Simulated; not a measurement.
# Atoms in Li₃In

Li₃In (space group Fm3̄m, No. 225); a = 6.578 Å. This is the relaxed structure, by PBEsol.

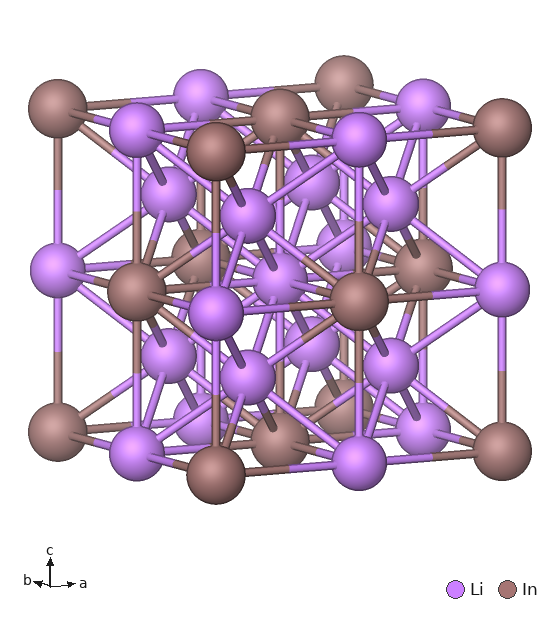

Of the 12 Li atoms in the cell, 8 have four In and four Li neighbours, 2.85 Å away, at the corners of a regular cube. The other 4 have eight Li and six In neighbours, eight at 2.85 Å and six at 3.29 Å. Each In has eight Li neighbours, 2.85 Å away, at the corners of a regular cube.

With 4 formula units in a cell of 284.7 Å³ the density is 3.17 g/cm³. The structure is taken as given: this run doesn't tell whether it is the form that the compound takes at room conditions.

The run (cell relaxation, PBEsol, Li3In, 4 atoms, k-mesh 10×10×10, cutoff 420 eV) took 3.1 s on 8 threads of AMD EPYC 7B13 (Zen 3), shared host.
